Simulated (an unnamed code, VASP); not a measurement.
**AlAs in two plane-wave programs**

Wanted: the spread between two codes on one cell, functional and k mesh.

Main program and level: unnamed code; plane waves, with VASP 6.6.1 beside it; band structure at LDA and dielectric response at LDA.

## (1) The structure

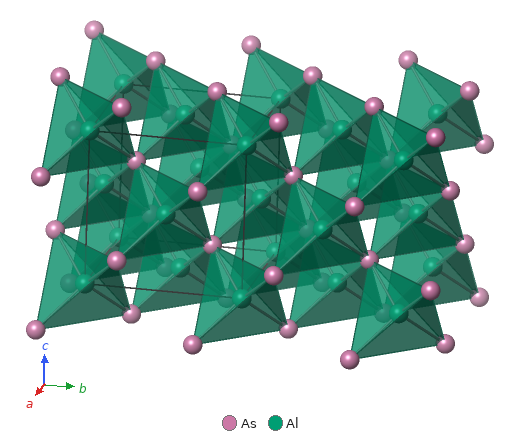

The cell as given, slightly off an axis (arsenic pink, aluminium teal). 1×2×1 cells are drawn. This picture shows the conventional cell, with its axes. Some periodic images of atoms are drawn too.

## (2) the unnamed code: band structure, LDA

The unnamed code runs on its default PAW (the set named soft_2) files.

The same path points are solved in both programs, so levels can be compared one by one.

Input file input.yaml:

```yaml
crystal:
  lattice:
    - [0.0, 2.8189952531, 2.8189952531]
    - [2.8189952531, 0.0, 2.8189952531]
    - [2.8189952531, 2.8189952531, 0.0]
  atoms:
    - { symbol: As, position: [0.75, 0.75, 0.75] }
    - { symbol: Al, position: [0.0, 0.0, 0.0] }
hamiltonian:
  xc: lda
  pseudopotentials: { kind: paw }
kpoints:
  mp_grid: { grid: [6, 6, 6] }
  band_path:
    path:
      - [0.0, 0.0, 0.0]
      - [0.16667, 0.0, 0.16667]
      - [0.33333, 0.0, 0.33333]
      - [0.5, 0.0, 0.5]
      - [0.5, 0.08333, 0.58333]
      - [0.5, 0.19444, 0.69444]
      - [0.5, 0.25, 0.75]
      - [0.45833, 0.29167, 0.75]
      - [0.40278, 0.34722, 0.75]
      - [0.375, 0.375, 0.75]
      - [0.20833, 0.20833, 0.41667]
      - [0.08333, 0.08333, 0.16667]
      - [0.0, 0.0, 0.0]
      - [0.22222, 0.22222, 0.22222]
      - [0.38889, 0.38889, 0.38889]
      - [0.51389, 0.47222, 0.51389]
      - [0.55556, 0.38889, 0.55556]
      - [0.61111, 0.27778, 0.61111]
      - [0.61111, 0.25, 0.63889]
      - [0.56944, 0.25, 0.68056]
      - [0.51389, 0.25, 0.73611]
      - [0.5, 0.27778, 0.72222]
      - [0.5, 0.38889, 0.61111]
      - [0.5, 0.47222, 0.52778]
      - [0.48611, 0.48611, 0.52778]
      - [0.43056, 0.43056, 0.63889]
      - [0.38889, 0.38889, 0.72222]
      - [0.59722, 0.19444, 0.59722]
      - [0.55556, 0.11111, 0.55556]
      - [0.5, 0.0, 0.5]
    npoints: 1
scf:
  occupations: { method: gaussian, width: 0.03 }
  n_extra_bands: 7
output:
  forces: true
  stress: true
  eigenvalues: true
```

The run is started by

```console
> dft run input.yaml --threads 2 --pin off --max-ram 4608MiB --backend cpu --events-out ev --progress --plain --runs-dir out
```

Numbers of over 12 decimals in the logs are rounded to 6 here.

What it wrote:

```text
scf.n_extra_bands = 7 over 9 filled bands (N_el = 18.0): the run solves 16 bands
Engine: dft, aarch64-unknown-linux-gnu
Pseudopotentials: kind: paw
Pseudopotential: As, paw, valence charge 15, recommended cutoff 420 eV (normal), As.paw
Pseudopotential: Al, paw, valence charge 3, recommended cutoff 420 eV (normal), Al.paw
Functional definition: SPW92
  exchange = slater_x
  correlation = pw_c
Crystal: 2 atoms, lattice volume = 44.804 Å³
Basis set: ecut = 420 eV, 893 PW (Γ)
Bands: 16, of which v1, the nominal top of the filled ones, is band 9 counted from 1 (8 counted from 0)
Symmetry: 24 space group operations
Space group: F-43m (ITA 216), of the structure as read, at distance tolerance 3.6e-5 Å
k-points: 16 of 216 (time reversal used)
Non-local potential: As, projectors of the file, l = 0: 2, l = 1: 2, l = 2: 3, l = 3: 1
Non-local potential: Al, projectors of the file, l = 0: 2, l = 1: 2, l = 2: 1
PAW form: soft (Blöchl's): semilocal exchange-correlation on the pseudo side does not see the compensation charge
PAW frozen core: As, regenerated for the run's functional, and the local potential with it (the file was generated under x = pbe(κ = 0.804, μ = 0.219515), c = pbe(β = 0.066725))
PAW frozen core: Al, regenerated for the run's functional, and the local potential with it (the file was generated under x = pbe(κ = 0.804, μ = 0.219515), c = pbe(β = 0.066725))
PAW one-centre angular grid: As, 590 points (default); XC on 64 Gauss nodes
PAW one-centre angular grid: Al, 110 points (default); XC on 64 Gauss nodes
Initial density: superposition of atomic densities (neutral atoms: chi_scale 0, normalization atom), corrected by the library's trained network
Initial wavefunctions: pseudopotential atomic-orbital guess
Functional: x = slater, c = lda
SCF iter   1: F=—  HF=-5287.479314 eV  |F-HF|=—  |Δ(HF+E_count)|=         —  Δρ=3.92e-3  dr2=3.44e-3  ethr=1.77e-3  ⟨swp⟩=5.5  Hψ=1461  notcnv=0  defer=2
preconditioner: auto → none  [insulator: Δε(μ)=1.323 eV  Ē_g=12.222 eV  σ=0.030 eV  W_gap=1.00  n_scr=14 (ndim 8)  ℏωp=15.7 eV  f_vac=0.005  D(μ)=0.00/eV (n_scr^D=0)  ε∞_Penn≈2.6]
SCF iter   2: F=—  HF=-5287.478434 eV  |F-HF|=—  |Δ(HF+E_count)|=   8.80e-4  Δρ=1.91e-3  dr2=7.52e-4  ethr=1.91e-5  ⟨swp⟩=1.5  Hψ=413  notcnv=0  defer=13
SCF iter   3: F=—  HF=-5287.478337 eV  |F-HF|=—  |Δ(HF+E_count)|=   9.70e-5  Δρ=1.67e-4  dr2=1.19e-5  ethr=4.18e-6  ⟨swp⟩=2.1  Hψ=316  notcnv=0  defer=13
SCF iter   4: F=—  HF=-5287.478323 eV  |F-HF|=—  |Δ(HF+E_count)|=   1.35e-5  Δρ=5.87e-5  dr2=3.06e-6  ethr=6.61e-8  ⟨swp⟩=2.0  Hψ=363  notcnv=0  defer=13
SCF iter   5: F=—  HF=-5287.478321 eV  |F-HF|=—  |Δ(HF+E_count)|=   2.04e-6  Δρ=1.19e-5  dr2=4.64e-8  ethr=1.70e-8  ⟨swp⟩=2.0  Hψ=363  notcnv=0  defer=13
SCF iter   6: F=-5287.478321 eV  HF=-5287.478321 eV  |F-HF|=1.41e-8  |Δ(HF+E_count)|=   2.05e-8  Δρ=7.76e-6  dr2=1.64e-8  ethr=2.58e-10  ⟨swp⟩=6.9  Hψ=1003  notcnv=0
SCF 1 converged in 6 iterations: F = -5287.478321 eV  dr2 = 1.64e-8
  greatest PAW one-centre occupation: 0.999 electrons in one spin orbital (limit 2), on the As atom at site 0 (counted from 0), in its partial waves of l = 2
NSCF: frozen V_eff on 30 k-points
SCF converged after 6 iterations
Free energy (F): -5287.478321 eV
Harris-Foulkes:  -5287.478321 eV  (|F-HF|=1.41e-8)
Internal energy: -5287.478321 eV  (E = F + TS)
E sigma→0 (E₀):  -5287.478321 eV
Fermi energy:    6.922510 eV
--- Per-component energies (eV) ---
  E_band       = -270.156168
  E_kinetic    = 127.723185
  E_local      = -2113.293262  (includes V_loc(G=0)·N_el)
  E_nonlocal   = -654.098554
  E_hartree    = 1128.342033
  E_xc         = -118.568258
  E_vxc        = -109.275494  (∫ρ·V_xc dr)
  E_paw        = -2197.486489  (= ΣΔE_a)
  E_vpaw       = 222.110258  (= ΣTr[D̂ρ^β])
  E_aug_tail   = 0.000004  (compensation charges beyond the density's cutoff)
  E_ewald      = -1462.227925
  E_core_change = 2.130947  (= ΣΔE_core)
  E_smearing   = -0.000000  (= −TS)
  E_closure    = 0.000000  (closes the sum)
  Σ components = -5287.478321   (vs F -5287.478321, Δ=0.00e0)
--- Forces (eV/Å), atoms counted from 1 ---
  atom   1  As     0.00000000     0.00000000     0.00000000
  atom   2  Al    -0.00000000     0.00000000    -0.00000000
  max |Σ_I F_I| component: 2.09e-16 eV/Å
--- Stress (GPa, compression-positive) ---
       -0.340115       0.000000      -0.000000
        0.000000      -0.340115       0.000000
       -0.000000       0.000000      -0.340115
  P = ⅓ Tr σ = -0.3401 GPa (-3.401 kbar)
--- Band table (eV; the first three rows and the last of 16) ---
  k-point 0: bands = [... 5 lower, -5.7183, 6.2594, 6.2594, 6.2594, 8.2013, 10.5430, 10.5430, 10.5430, ... 3 higher]
  k-point 1: bands = [... 5 lower, -5.4476, 4.1230, 5.9948, 5.9948, 9.0118, 10.9799, 10.9799, 11.4104, ... 3 higher]
  k-point 2: bands = [... 5 lower, -4.7625, 1.7083, 5.5929, 5.5929, 8.5497, 11.1063, 11.1063, 13.6710, ... 3 higher]
  k-point 15: bands = [... 5 lower, -3.7086, 1.0259, 3.2737, 3.5275, 9.3523, 10.3227, 13.3459, 14.0683, ... 3 higher]
```

Run time: 2.2 s. Hardware: 2 threads of Arm Neoverse N1, shared host; peak memory 0.26 GiB; 3.9 s of CPU time.

Reading the cycles: dr2 is the Hartree energy of the density residual (eV), the measure of convergence; HF is the Harris–Foulkes estimate of the energy, which meets the free energy F at convergence.

## (3) VASP: band structure, LDA

The same cell, functional (in two slightly different forms), mesh and smearing now go to VASP, with its own data sets and cutoff.

Lines of VASP's logs that name or quote its potential files are left out.

Input file INCAR:

```
SYSTEM = AlAs
PREC = Accurate
ENCUT = 350
EDIFF = 1E-06
NELM = 100
ISMEAR = 0
SIGMA = 0.03
LREAL = .FALSE.
ALGO = Normal
GGA = CA
NBANDS = 16
LORBIT = 11
LWAVE = .FALSE.
LCHARG = .FALSE.
KPAR = 8
LASPH = .TRUE.
```

Input file POSCAR:

```
AlAs
1.0
    0.0000000000      2.8189952531      2.8189952531
    2.8189952531      0.0000000000      2.8189952531
    2.8189952531      2.8189952531      0.0000000000
As Al
1 1
Direct
    0.7500000000      0.7500000000      0.7500000000
    0.0000000000      0.0000000000      0.0000000000
```

Input file KPOINTS:

```
Automatic mesh
0
Gamma
6 6 6
0 0 0
```

Input file KPOINTS_OPT:

```
Line mode
10
Line-mode
Reciprocal
  0.00000000   0.00000000   0.00000000 GAMMA
  0.50000000   0.00000000   0.50000000 X

  0.50000000   0.00000000   0.50000000 X
  0.50000000   0.25000000   0.75000000 W

  0.50000000   0.25000000   0.75000000 W
  0.37500000   0.37500000   0.75000000 K

  0.37500000   0.37500000   0.75000000 K
  0.00000000   0.00000000   0.00000000 GAMMA

  0.00000000   0.00000000   0.00000000 GAMMA
  0.50000000   0.50000000   0.50000000 L

  0.50000000   0.50000000   0.50000000 L
  0.62500000   0.25000000   0.62500000 U

  0.62500000   0.25000000   0.62500000 U
  0.50000000   0.25000000   0.75000000 W

  0.50000000   0.25000000   0.75000000 W
  0.50000000   0.50000000   0.50000000 L

  0.50000000   0.50000000   0.50000000 L
  0.37500000   0.37500000   0.75000000 K

  0.62500000   0.25000000   0.62500000 U
  0.50000000   0.00000000   0.50000000 X
```

Potentials, in the order of the species: As and Al (LDA family, release 64).

The run is started by

```console
> mpirun -np 8 vasp_std
```

What it wrote:

```text
[banner, memory and clock lines left out]
running    8 mpi-ranks, on    1 nodes
 distrk:  each k-point on    1 cores,    8 groups
 distr:  one band on    1 cores,    1 groups

 POSCAR found type information on POSCAR AsAl
 POSCAR found :  2 types and       2 ions
|                                                                             |
|           W    W    AA    RRRRR   N    N  II  N    N   GGGG   !!!           |
|           W    W   A  A   R    R  NN   N  II  NN   N  G    G  !!!           |
|           W    W  A    A  R    R  N N  N  II  N N  N  G       !!!           |
|           W WW W  AAAAAA  RRRRR   N  N N  II  N  N N  G  GGG   !            |
|           WW  WW  A    A  R   R   N   NN  II  N   NN  G    G                |
|           W    W  A    A  R    R  N    N  II  N    N   GGGG   !!!           |
|                                                                             |
|     For optimal performance we recommend to set                             |
|       NCORE = 2 up to number-of-cores-per-socket                            |
|     NCORE specifies how many cores store one orbital (NPAR=cpu/NCORE).      |
|     This setting can greatly improve the performance of VASP for DFT.       |
|     The default, NCORE=1 might be grossly inefficient on modern             |
|     multi-core architectures or massively parallel machines. Do your        |
|     Unfortunately you need to use the default for GW and RPA                |
|     calculations (for HF NCORE is supported but not extensively tested      |
|     yet).                                                                   |
|                                                                             |

 LDA part: xc-table for (Slater(with rela. corr.)+CA(PZ))
 , standard interpolation
 POSCAR, INCAR and KPOINTS ok, starting setup
 FFT: planning ... GRIDC
 FFT: planning ... GRID_SOFT
 FFT: planning ... GRID
 WAVECAR not read
 entering main loop
       N       E                     dE             d eps       ncg     rms          rms(c)
DAV:   1     0.888612069000E+01    0.88861E+01   -0.22329E+03   512   0.267E+02
DAV:   2    -0.101416351914E+02   -0.19028E+02   -0.18328E+02   720   0.644E+01
DAV:   3    -0.108218505823E+02   -0.68022E+00   -0.67977E+00   640   0.113E+01
DAV:   4    -0.108257268916E+02   -0.38763E-02   -0.38762E-02   704   0.102E+00
DAV:   5    -0.108257742511E+02   -0.47359E-04   -0.47359E-04   648   0.107E-01    0.342E+00
DAV:   6    -0.105638866544E+02    0.26189E+00   -0.34370E-01   648   0.159E+00    0.196E+00
DAV:   7    -0.105050924790E+02    0.58794E-01   -0.16726E-01   624   0.118E+00    0.651E-01
DAV:   8    -0.105016543190E+02    0.34382E-02   -0.11222E-02   616   0.386E-01    0.743E-02
DAV:   9    -0.105016327578E+02    0.21561E-04   -0.57434E-04   624   0.934E-02    0.506E-02
DAV:  10    -0.105016404919E+02   -0.77341E-05   -0.25784E-05   704   0.188E-02    0.270E-02
DAV:  11    -0.105016433083E+02   -0.28165E-05   -0.16916E-05   640   0.125E-02    0.102E-02
DAV:  12    -0.105016427454E+02    0.56296E-06   -0.11275E-06   456   0.391E-03
   1 F= -.10501643E+02 E0= -.10501643E+02  d E =-.450471E-11
 Start KPOINTS_OPT (optional k-point list driver)
k-point batch [1-16\100]
       N       E                     dE             ncg
DAV:   1     0.239736905867E+03   -0.24730E+04      512
DAV:   2    -0.639770917049E+02   -0.30371E+03      680
DAV:   3    -0.752040731418E+02   -0.11227E+02      640
DAV:   4    -0.752639253847E+02   -0.59852E-01      696
DAV:   5    -0.752646777085E+02   -0.75232E-03      680
DAV:   6    -0.752646917325E+02   -0.14024E-04      704
DAV:   7    -0.752646919962E+02   -0.26374E-06      544
[...]
k-point batch [97-100\100]
       N       E                     dE             ncg
DAV:   1     0.276949424981E+04   -0.90943E+03      128
DAV:   2     0.269244007895E+04   -0.77054E+02      184
DAV:   3     0.268999723884E+04   -0.24428E+01      128
DAV:   4     0.268998144876E+04   -0.15790E-01      192
DAV:   5     0.268998120381E+04   -0.24495E-03      128
DAV:   6     0.268998119872E+04   -0.50874E-05      192
DAV:   7     0.268998119862E+04   -0.10606E-06      160
```

OUTCAR, selected parts (step 3):

```text
ion  position               nearest neighbor table
   1  0.750  0.750  0.750-   2 2.44   2 2.44   2 2.44   2 2.44
   2  0.000  0.000  0.000-   1 2.44   1 2.44   1 2.44   1 2.44

  LATTYP: Found a face centered cubic cell.
 ALAT       =     5.6379905062

 Subroutine GETGRP returns: Found 24 space group operations
 (whereof 24 operations were pure point group operations)

The static configuration has the point symmetry T_d .

 Found     16 irreducible k-points:

   k-points           NKPTS =     16   k-points in BZ     NKDIM =     16   number of bands    NBANDS=     16

   dimension x,y,z NGX =    24 NGY =   24 NGZ =   24
   dimension x,y,z NGXF=    48 NGYF=   48 NGZF=   48

   ENCUT  =  350.0 eV  25.72 Ry    5.07 a.u.   6.08  6.08  6.08*2*pi/ulx,y,z

   NELECT =       8.0000    total number of electrons

 k-points in reciprocal lattice and weights: Automatic mesh
   0.00000000  0.00000000  0.00000000       0.005
   0.16666667  0.00000000  0.00000000       0.037
   0.33333333  0.00000000  0.00000000       0.037
   0.50000000  0.00000000  0.00000000       0.019
   0.16666667  0.16666667  0.00000000       0.028
   0.33333333  0.16666667  0.00000000       0.111
   0.50000000  0.16666667  0.00000000       0.111
  -0.33333333  0.16666667  0.00000000       0.111
  -0.16666667  0.16666667  0.00000000       0.056
[...]
-0.33333333  0.33333333  0.16666667       0.111
  -0.33333333  0.50000000  0.16666667       0.056

 average (electrostatic) potential at core
       1 -52.8829       2 -74.2590

 E-fermi :   4.0196

 k-point     1 :       0.0000    0.0000    0.0000
  band No.  band energies     occupation
      1      -8.0700      2.00000
      2       3.8931      2.00000
      3       3.8931      2.00000
      4       3.8931      2.00000
      5       5.8698      0.00000
      6       8.1548      0.00000
      7       8.1548      0.00000
      8       8.1548      0.00000
      9      12.5825      0.00000
    ...

 k-point     2 :       0.1667    0.0000    0.0000
  band No.  band energies     occupation
      1      -7.7981      2.00000
      2       1.7573      2.00000
      3       3.6262      2.00000
      4       3.6262      2.00000
      5       6.6565      0.00000
      6       8.5939      0.00000
      7       8.5939      0.00000
      8       9.0439      0.00000
      9      12.1228      0.00000
    ...

 k-point     3 :       0.3333    0.0000    0.0000
  band No.  band energies     occupation
      1      -7.1082      2.00000
      2      -0.6664      2.00000
      3       3.2218      2.00000
      4       3.2218      2.00000
      5       6.1875      0.00000
      6       8.7222      0.00000
      7       8.7222      0.00000
      8      11.3050      0.00000
      9      12.9349      0.00000
    ...

  Total       -0.0021769     -0.0021769     -0.0021769      0.0000000      0.0000000      0.0000000
  in kB       -0.0778444     -0.0778444     -0.0778444      0.0000000      0.0000000      0.0000000
  external PRESSURE =      -0.0778444 kB  Pullay stress =       0.0000000 kB

  energy-cutoff  :      350.00
  volume of cell :       44.80
      direct lattice vectors                 reciprocal lattice vectors
     0.000000000  2.818995253  2.818995253    -0.177368160  0.177368160  0.177368160
     2.818995253  0.000000000  2.818995253     0.177368160 -0.177368160  0.177368160
     2.818995253  2.818995253  0.000000000     0.177368160  0.177368160 -0.177368160

 POSITION                                       TOTAL-FORCE (eV/Angst)
 -----------------------------------------------------------------------------------
      4.22849      4.22849      4.22849        -0.000000     -0.000000     -0.000000
      0.00000      0.00000      0.00000         0.000000      0.000000      0.000000
 -----------------------------------------------------------------------------------
    total drift:                               -0.000000     -0.000000     -0.000000

  FREE ENERGIE OF THE ION-ELECTRON SYSTEM (eV)
  ---------------------------------------------------
  free  energy   TOTEN  =       -10.5016427454 eV

  energy  without entropy=      -10.5016427454  energy(sigma->0) =      -10.50164275

 total charge
# of ion       s       p       d       tot
------------------------------------------
    1        1.201   1.702   0.025   2.927
    2        0.411   0.381   0.000   0.792
--------------------------------------------------
tot          1.611   2.083   0.025   3.719

[... 3 further parts left out ...]
```

The run ends at a pressure of -0.01 GPa.

## (4) Comparison

Known differences besides the PAW data sets themselves: the two LDA forms differ slightly; the data sets hold 18 valence electrons in the unnamed code (default PAW (the set named soft_2) files) and 8 in VASP; the cutoff is 420 eV in the unnamed code and 350 eV in VASP; the unnamed code makes its cores anew for this functional, VASP keeps those of its LDA data sets. Total energies have different zeros and are not compared.

Compared:

| quantity | unnamed code | VASP | difference |
| --- | --- | --- | --- |
| pressure (GPa) | -0.34 | -0.01 | -0.33 |
| gap over the path points (eV) | 1.326 | 1.313 | +0.013 |

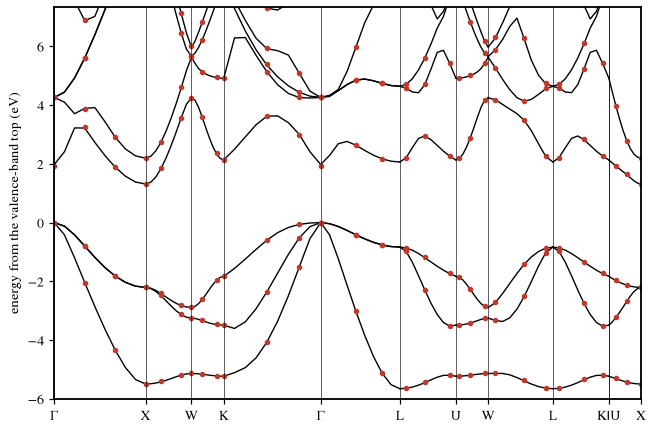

Bands from VASP (lines) and levels from the unnamed code (dots). Dots without a line are higher empty bands that the VASP plot leaves out.

Levels at points of the path, from each program's valence-band top (eV; 3 filled, then empty):

| k (reciprocal lattice) | unnamed code | VASP |
| --- | --- | --- |
| 0.000 0.000 0.000 | 0.00 0.00 0.00 1.94 4.28 4.28 | 0.00 0.00 0.00 1.98 4.26 4.26 |
| 0.167 0.000 0.167 | -2.04 -0.79 -0.79 3.24 3.87 5.62 | -2.04 -0.80 -0.80 3.22 3.89 5.60 |
| 0.333 0.000 0.333 | -4.34 -1.81 -1.81 1.91 2.92 8.16 | -4.34 -1.82 -1.82 1.89 2.91 8.15 |
| 0.500 0.000 0.500 | -5.48 -2.19 -2.19 1.33 2.21 10.28 | -5.49 -2.21 -2.21 1.31 2.19 10.29 |
| 0.500 0.083 0.583 | -5.41 -2.48 -2.40 1.85 2.75 9.08 | -5.42 -2.49 -2.41 1.83 2.73 9.08 |
| 0.500 0.194 0.694 | -5.18 -3.12 -2.81 3.58 4.60 6.46 | -5.19 -3.13 -2.82 3.57 4.59 6.45 |
| 0.500 0.250 0.750 | -5.12 -3.24 -2.87 4.26 5.63 5.66 | -5.14 -3.25 -2.89 4.25 5.63 5.66 |
| 0.458 0.292 0.750 | -5.15 -3.32 -2.60 3.60 5.14 6.23 | -5.16 -3.34 -2.62 3.59 5.13 6.22 |
| 0.403 0.347 0.750 | -5.21 -3.46 -1.95 2.35 4.95 7.53 | -5.22 -3.47 -1.96 2.34 4.94 7.52 |
| 0.375 0.375 0.750 | -5.22 -3.48 -1.82 2.15 4.92 8.16 | -5.23 -3.49 -1.83 2.13 4.91 8.15 |

Among the levels compared (up to four filled and three empty ones at each point), filled levels agree within 16 meV and empty ones within 35 meV.

(Continued in part 2 of 2.)

[Lines on the potential files, build, host, timing and source positions are cut from VASP's logs without a mark.]

[Logs are printed without paths, hosts, clocks, repeated set-up lines and the standing remarks that a program may print on its own settings, such as how far it seeks lower states.]

[Hosts, paths, dates, database ids (printed as entryN), source tags and the programs' standing remarks are cut or masked in the printed files.]
